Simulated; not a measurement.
# Neighbours in CaTi₄Cu₃O₁₂, shell by shell

CaTi₄Cu₃O₁₂ in the cubic space group Im3̄, with a = 7.288 Å. The picture shows the structure after relaxing cell and atoms with LDA.

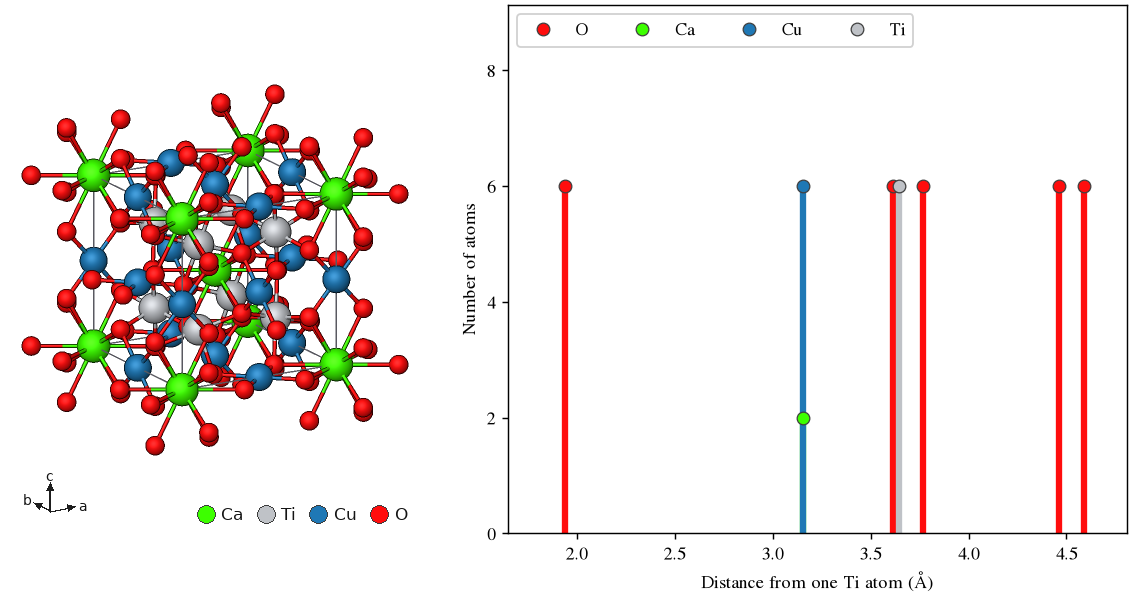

Counting outward from one Ti, the atoms come in shells: 6 O at 1.94 Å, 2 Ca at 3.16 Å, 6 Cu at 3.16 Å and 6 O at 3.61 Å. These are the distances at which a pair distribution function of the crystal peaks. The nearest other Ti atoms lie 3.64 Å away, 1.88 times as far as the first shell.

| distance (Å) | element | atoms |
| --- | --- | --- |
| 1.943 | O | 6 |
| 3.156 | Ca | 2 |
| 3.156 | Cu | 6 |
| 3.615 | O | 6 |
| 3.644 | Ti | 6 |
| 3.768 | O | 6 |
| 4.462 | O | 6 |
| 4.587 | O | 6 |

Cost of the run (cell relaxation, LDA, spin-polarised, CaTi4Cu3O12, 20 atoms, k-mesh 8×8×8, cutoff 420 eV): 14 s of wall time on 1 × NVIDIA GB200 (shared by up to 2 runs) with 16 threads of Arm Neoverse V2, shared host.
